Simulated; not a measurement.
# In2O3 (R-3c): O_i (4-fold void), q = +1, part 2 of 2

How does the lattice of In2O3 (R-3c) respond to O_i (4-fold void) at charge +1, and which states lie at the filling edge? The model is a cell of 80 host atoms with 1 O put in.

Plane-wave PAW DFT, r2SCAN; relaxation and single points of a defect supercell at fixed charge in a uniform background.

So far: The starting structure; Relaxing the atoms, r2SCAN.

## (2) Relaxing the atoms, r2SCAN (continued)

Level of this step: plane-wave PAW DFT, r2SCAN; relaxation of all atoms of a defect supercell at fixed charge in a uniform background; PAW set soft_1.

Relaxation path:

| step | energy less that of the first step (eV) | largest force component (eV/Å) |
| --- | --- | --- |
| 1 | 0.0000 | 5.2439 |
| 2 | -2.1344 | 1.0730 |
| 3 | -2.8479 | 1.3361 |
| 4 | -3.4030 | 1.4256 |
| 5 | -3.4894 | 2.7005 |
| 6 | -3.9089 | 0.4849 |
| 7 | -4.0609 | 0.4969 |
| 8 | -4.1134 | 0.1958 |
| 9 | -4.1405 | 0.1836 |
| 10 | -4.1502 | 0.0713 |
| 11 | -4.1547 | 0.0242 |
| 12 | -4.1551 | 0.0055 |

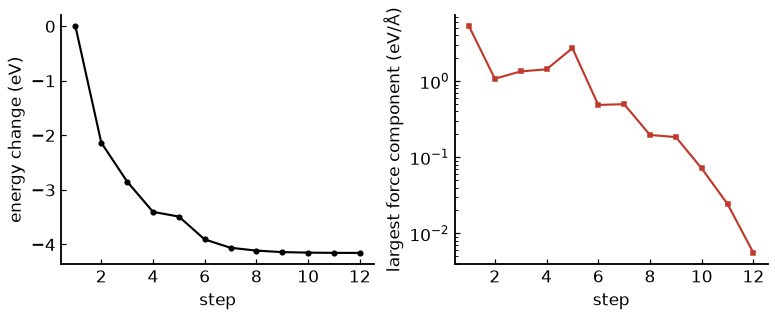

Energy and largest force along the relaxation.

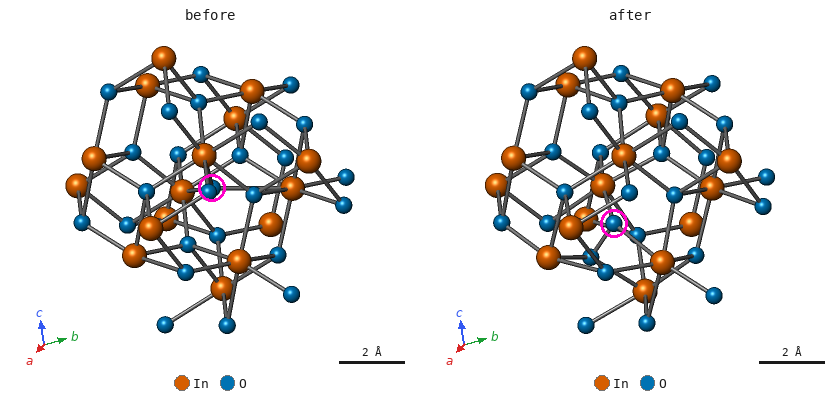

Before and after: the atoms that start within 5 Å of the centre. O81, which moves most, is ringed if it is among them.

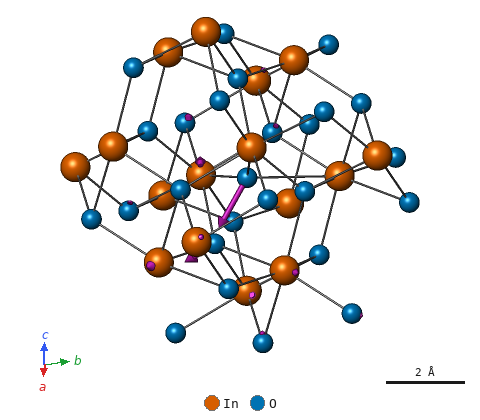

Displacements in the relaxation from the typed sites near the centre, scaled, the mean shift taken out; the longest in the cell stands for 1.22 Å.

The atoms that moved most (Å, from the sites as typed, ahead of the random displacement, the mean shift of all atoms taken out):

| atom | dx | dy | dz | length |
| --- | --- | --- | --- | --- |
| O81 | 0.892 | 0.693 | -0.460 | 1.220 |
| O6 | 0.541 | 0.057 | -0.434 | 0.696 |
| In3 | -0.147 | -0.212 | -0.146 | 0.296 |
| In44 | 0.220 | -0.001 | 0.169 | 0.277 |
| O48 | -0.132 | -0.056 | -0.100 | 0.175 |
| O69 | 0.079 | 0.066 | 0.122 | 0.160 |
| In12 | -0.052 | 0.073 | 0.127 | 0.155 |
| In11 | -0.072 | 0.060 | -0.106 | 0.142 |

The largest force component ends at 0.0055 eV/Å, within the tolerance of 0.02 eV/Å. The energy fell by 4.16 eV, counted from the randomly displaced start.

Neighbours of O81 at the end:

| atom | distance (Å) |
| --- | --- |
| O6 | 1.366 |
| In3 | 2.195 |
| In12 | 2.366 |
| O9 | 2.582 |
| In44 | 2.592 |
| O8 | 2.770 |
| O37 | 2.788 |
| In11 | 2.927 |
| O5 | 2.952 |
| O60 | 2.967 |

Among the atoms that came to bonding distance: O6–O81 1.37 Å (from 1.93).

## (3) Levels and charges at this geometry

Defect states can disperse in a cell of this size, so the energy is taken again at a 2×2×2 shifted mesh, on the relaxed structure. This run also reports how far each state near the gap is spread, and the spin density at the nuclei.

The sampling is now a 2×2×2 shifted mesh.

The input, qp1_M1.point/input.yaml:

```yaml
crystal:
  checkpoint: "../qp1_M1.relax.run"
  host: checkpoint
total_charge: 1
basis:
  ecutwfc: 500
  xc_grid: 2
hamiltonian:
  xc: r2scan
  pseudopotentials: { kind: paw, paw: { folder: soft_1 } }
kpoints:
  mp_grid: { grid: [2, 2, 2], shift: [0.5, 0.5, 0.5] }
magnetization:
  spin_polarized: true
  initial_magnetization: 1
  spin_locking: { lock_magnetization: hard }
scf:
  occupations: { method: fermi_dirac, width: 0.01 }
  max_iter: 100
output:
  forces: true
  eigenvalues: true
  charged_corrections:
    epsilon: [5.22, 5.22, 4.98]
    static_epsilon: [12.14, 12.14, 15.15]
    defect_position: [0.232823, 0.310221, 0.176441]
  eigenstates: { localisation: true }
  populations: true
  efg: {}
checkpoint:
  read: "../qp1_M1.relax.run"
  write: "../qp1_M1.point.run"
  compress: false
  write_wavefunctions: false
  write_every: 100000
```

Run with:

```sh
$ dft run input.yaml --threads 10 --pin off --max-ram 37683MiB --backend cuda --events-out ev --progress --plain --runs-dir out
```

Numbers of over 12 decimals in the logs are rounded to 6 here.

Output:

```text
[...]
crystal.checkpoint: the structure is that of <dir>, a `relax` run, at its step 12: its result, under r2scan at a charge of 1 e; 81 atoms read, 0 with a starting moment; crystal.structure_sha256 for this input is
In: output.efg is read without spin–orbit coupling, which moves field gradients at and beside such atoms by some per cent and up to a factor of two; PAW files take it under magnetization.noncollinear and magnetization.spin_orbit
[...]
GPU FFT provider: cuFFT
GPU libraries: cuBLAS 13.8.2, cuFFT 12.4.0, cuSOLVER 12.3.4
Crystal: 81 atoms, lattice volume = 1020.616 Å³
Basis set: ecut = 500 eV, 25859 PW (Γ), exchange–correlation on 180×180×180 points (8 copies of the dense FFT grid, shifted against one another)
Bands: 436, of which v1, the nominal top of the filled ones, is band 355 counted from 1 (354 counted from 0)
Symmetry: 1 space group operations
[...]
k-points: 4 of 8 (time reversal used)
[...]
Stability of the state it starts from, as read at its close in the collinear treatment: not read, because the mixer in use, unlike msr1, does not test its closes by its own steps (another_mixer); its run was given moments
Starting moments: Σ|m| = 1 μB on 81 of 81 sites; this step starts from the density that it was given
[...]
GPU buffer pool allocated for 729000 grid points (all kernels)
[...]
SCF iter   9: F=-207466.799415 eV  HF=-207466.799415 eV  |F-HF|=3.26e-9  |Δ(HF+E_count)|=   5.30e-9  Δρ=8.75e-7 (↑8.15e-7 ↓8.75e-7)  dr2=1.71e-8  dr2_τ=2.80e-10  dr2_m=1.06e-10  M=1.000 μB ∫|m|=1.136 μB  ethr=9.81e-12  ⟨swp⟩=3.0  Hψ=9192  notcnv=0
SCF 1 converged in 9 iterations: F = -207466.799415 eV  dr2 = 1.71e-8
[...]
this state was not tested for a lower state beside it, because the mixer in use, unlike msr1, does not test its closes by its own steps (another_mixer; see scf.mixing.algorithm and scf.lower_state_search)
SCF converged after 9 iterations
Magnetization: 1.0000 μB (355.0000 up, 354.0000 down)
Absolute magnetization: 1.1372 μB (∫|ρ↑−ρ↓|, with the PAW one-centre terms)
[...]
Per-site moments (μB) at R_I (Å): [(-9.717737038361476e-5, 0.877963), (7.76187164772138e-5, 0.877030), (0.000742219, 0.871936), [... 78 left out ...]
Free energy (F): -207466.799415 eV
[...]
Internal energy: -207466.799415 eV  (E = F + TS)
E sigma→0 (E₀):  -207466.799415 eV
Fermi energy:    9.025522 (↑ 9.714497, ↓ 9.025522) eV
[...]
--- Forces (eV/Å), atoms counted from 1 ---
  atom   1  In    -0.00338464     0.00401190    -0.00279344
  atom   2  In     0.00085676     0.00026733     0.00071684
  atom   3  In     0.00413599     0.00099737     0.00122236
  [... 1 atom left out ...]
  atom   5  O     -0.00749308    -0.02483931    -0.00009167
  atom   6  O      0.00175604     0.01099148    -0.01124027
  atom   7  O      0.02807614    -0.00495073     0.00644052
  [... 1 atom left out ...]
  atom   9  O     -0.02039567    -0.00280685     0.00703770
  atom  10  O      0.00919308    -0.02147268     0.00185678
  [... 1 atom left out ...]
  atom  12  In     0.00024716    -0.00263956     0.00380751
  [... 11 atoms left out ...]
  atom  24  In     0.00116608     0.00052543     0.00222047
  [... 56 atoms left out ...]
  atom  81  O     -0.01066532     0.00715626     0.01324854
  max |Σ_I F_I| component: 6.01e-4 eV/Å
--- PAW observables at the nuclei: V_zz in 10²¹ V/m², potentials from the cell's mean, atoms counted from 1 ---
  atom   1  In V_zz =    +5.230070   η = 0.1784   by run symmetry: allowed
            electrostatic potential = -7942.407211 V   contact ρ = 1198054.458790 e/Å³   contact ρ_s (e/Å³): all electrons -0.078613, valence -0.075000
  [... 2 lines on atoms farther from the defect left out ...]
  atom   3  In V_zz =    +7.497993   η = 0.3963   by run symmetry: allowed
[...]
atom   5  O  V_zz =    -4.347941   η = 0.9407   by run symmetry: allowed
[...]
atom   6  O  V_zz =   +23.117726   η = 0.9286   by run symmetry: allowed
[...]
atom   7  O  V_zz =    -4.801878   η = 0.3842   by run symmetry: allowed
[...]
atom   9  O  V_zz =    -4.053733   η = 0.7239   by run symmetry: allowed
[...]
atom  10  O  V_zz =    -4.214837   η = 0.6965   by run symmetry: allowed
[...]
atom  12  In V_zz =    +9.020297   η = 0.2462   by run symmetry: allowed
[...]
atom  24  In V_zz =    +4.227149   η = 0.2362   by run symmetry: allowed
[...]
atom  81  O  V_zz =   +23.183452   η = 0.9382   by run symmetry: allowed
[...]
F Makov-Payne    = n/a  (the rows are of the electrons' constant alone; dft place-levels tells what screens the charge)
[...]
--- Band table (eV; the first three rows and the last of 8) ---
[...]
[... further k-points left out ...]
--- Löwdin populations: 81 sites ---
  site symbol       q [e]    m [muB]
     0     In     11.7291    -0.0019
     1     In     11.7310    -0.0002
     2     In     11.7237    -0.0079
  [... 1 atom left out ...]
     4      O      6.7847     0.0001
     5      O      6.2141     0.4109
     6      O      6.7776     0.0224
  [... 1 atom left out ...]
     8      O      6.7702     0.0206
     9      O      6.7791    -0.0003
  [... 1 atom left out ...]
    11     In     11.7351    -0.0057
  [... 11 atoms left out ...]
    23     In     11.7320    -0.0011
  [... 56 atoms left out ...]
    80      O      6.2155     0.4080
  spilling = 0.003665 (of n_electrons = 709.000000)
```

Wall time 18 s (1 × NVIDIA H100 80GB HBM3 with 10 threads of AMD EPYC 7R13 (Zen 3), shared host); peak memory 3.4 GiB; 2.1 min of CPU time.

Reading the cycles: dr2 is the Hartree energy of the density residual (eV), the measure of convergence; HF is the Harris–Foulkes estimate of the energy, which meets the free energy F at convergence.

Under r2SCAN at a 2×2×2 shifted mesh the largest force component on this structure is 0.03 eV/Å.

From eigenstates.tsv, first k-point; energies on the run's zero. The participation number counts the atoms that a state is spread over, of 81; bands count from 0.

| spin | band | energy (eV) | occupation | participation | largest share on | share |
| --- | --- | --- | --- | --- | --- | --- |
| down | 348 | 8.498 | 1.00 | 43.6 | O40 | 0.04 |
| down | 349 | 8.510 | 1.00 | 42.4 | O35 | 0.04 |
| down | 350 | 8.541 | 1.00 | 43.3 | O68 | 0.05 |
| down | 351 | 8.549 | 1.00 | 42.1 | O27 | 0.04 |
| down | 352 | 8.555 | 1.00 | 37.7 | O28 | 0.05 |
| down | 353 | 8.682 | 1.00 | 11.9 | O81 | 0.19 |
| down | 354 | 9.331 | 0.00 | 3.7 | O6 | 0.37 |
| down | 355 | 10.853 | 0.00 | 79.9 | In12 | 0.02 |
| down | 356 | 12.653 | 0.00 | 79.6 | In11 | 0.02 |
| down | 357 | 13.871 | 0.00 | 58.7 | In11 | 0.05 |
| down | 358 | 13.905 | 0.00 | 65.8 | In24 | 0.03 |
| up | 349 | 8.493 | 1.00 | 44.3 | O25 | 0.04 |
| up | 350 | 8.507 | 1.00 | 41.5 | O39 | 0.04 |
| up | 351 | 8.514 | 1.00 | 38.7 | O27 | 0.06 |
| up | 352 | 8.539 | 1.00 | 44.8 | O59 | 0.04 |
| up | 353 | 8.551 | 1.00 | 35.0 | O28 | 0.05 |
| up | 354 | 8.576 | 1.00 | 35.7 | O68 | 0.05 |
| up | 355 | 10.846 | 0.00 | 79.9 | In11 | 0.02 |
| up | 356 | 12.643 | 0.00 | 79.5 | In11 | 0.02 |
| up | 357 | 13.844 | 0.00 | 57.6 | In11 | 0.05 |
| up | 358 | 13.870 | 0.00 | 62.8 | O6 | 0.03 |
| up | 359 | 13.943 | 0.00 | 71.4 | In4 | 0.03 |

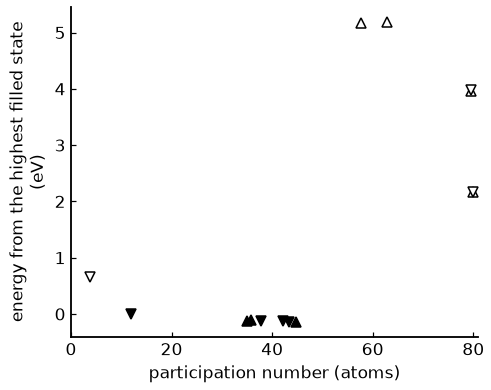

States next to the filling edge at the first k-point: energy against spread. Filled marks are occupied, open marks empty; triangles up and down are the spins.

Under r2SCAN at the first k-point of a 2×2×2 shifted mesh, the highest filled state is spin down, spread over 12 of 81 atoms, and the lowest empty one, 0.65 eV above it, is spin down, spread over 4 of 81 atoms.

Löwdin populations of the atoms near the centre, and their excess over far atoms of the same element, which can also hold differences between inequivalent host sites (the log counts sites from 0):

| atom | distance from the centre (Å) | electrons | excess |
| --- | --- | --- | --- |
| O81 | 1.22 | 6.216 | -0.564 |
| O9 | 1.97 | 6.770 | -0.010 |
| O5 | 2.03 | 6.785 | 0.005 |
| In3 | 2.12 | 11.724 | -0.007 |
| In1 | 2.48 | 11.729 | -0.002 |
| In24 | 2.51 | 11.732 | 0.001 |
| O6 | 2.55 | 6.214 | -0.566 |
| In12 | 2.78 | 11.735 | 0.004 |

The largest moments in the atoms' spheres: O6 0.27, O81 0.27, O29 0.03, O8 0.02, O55 0.02, O7 0.02 μB.

Contact couplings A = (2/3) μ0 ge μB gN μN ρs / (2S h), for each element's most abundant magnetic isotope:

| atom | isotope | distance from the centre (Å) | contact spin density (e/Å³) | A (MHz) |
| --- | --- | --- | --- | --- |
| In12 | 115In | 2.78 | -0.356 | -52.0 |
| In11 | 115In | 3.71 | -0.349 | -51.0 |
| In3 | 115In | 2.12 | -0.335 | -48.9 |
| In44 | 115In | 3.54 | -0.319 | -46.6 |
| O6 | 17O | 2.55 | 0.488 | -43.9 |
| O81 | 17O | 1.22 | 0.484 | -43.5 |
| In23 | 115In | 3.99 | -0.0939 | -13.7 |
| In21 | 115In | 4.59 | -0.0893 | -13.0 |
| In54 | 115In | 6.17 | -0.0861 | -12.6 |
| In22 | 115In | 3.92 | -0.0846 | -12.4 |

From the caveats of place-levels on the r2SCAN run of this state at a 2×2×2 shifted mesh, each cut to its opening words:

- charge +1 (1 μB): its displacements don't fall off away from the defect: farther atoms stand 0.026 Å off the host's places
- charge +1 (1 μB): flagged: stability check not made

## (4) What came out

```yaml
charge: +1
total_moment: 1.00 μB, locked in the input
energy_gained_in_the_first_finished_relaxation_of_this_state_as_set_up: 4.16 eV, from the start as set up
largest_displacement_from_the_places_given_at_the_start: 1.22 Å
neighbours_of_o81: O 1.37, In 2.20, In 2.37, O 2.58, In 2.59, O 2.77, O 2.79 Å
correction_by_place_levels_image_charge_and_alignment_r2scan: 0.25 eV
highest_filled_state_at_the_first_k_point: spin down, spread over 12 of 81 atoms
lowest_empty_state_at_the_first_k_point: 0.65 eV above it, spin down, spread over 4 of 81 atoms
largest_moment_in_an_atom_s_sphere: 0.27 μB on O6; 1 other comes within a tenth of that
largest_contact_hyperfine_coupling: -52 MHz (115In, In12)
```

In words: At charge +1 the cell relaxes by 4.16 eV from its start (a figure that depends in part on that start) in its first finished relaxation; after the last one (r2SCAN) atoms stand up to 1.22 Å from the places given at the start; at the first k-point the highest filled state is spread over 12 of 81 atoms and the lowest empty one lies 0.65 eV above it. place-levels (r2SCAN) holds charge +1 at 1 μB, and puts (+1/0) at 0.40 eV above the valence top, with a gap of 1.80 eV. The energy fell by 4.155 eV from the randomly displaced start; against the sites as typed, O81 ends farthest off, by 1.22 Å, once the mean shift is taken out. O81 ends 1.22 Å from where it was put, so the defect's name tells the start alone. Against a neutral run at the same places, place-levels reads the difference in charge as narrow (0.49 Å where it is widest against the cell, wide from 1.57 Å); the carrier so read can be that of either run. What this leaves open: r2SCAN makes the gap too small and tends to spread out bound carriers; spin–orbit coupling, which can matter with heavy atoms, is left out.

[Logs are printed without paths, hosts, clocks, repeated set-up lines and the standing remarks that a program may print on its own settings, such as how far it seeks lower states.]

[Hosts, paths, dates, database ids (printed as entryN), source tags and the programs' standing remarks are cut or masked in the printed files.]

[A defect's name tells the site on which it was built; relaxed atoms can leave that site.]

[For some hosts the program warned that the k-mesh of the response run may be too coarse for force constants and the static dielectric constant; such warnings are not shown here.]
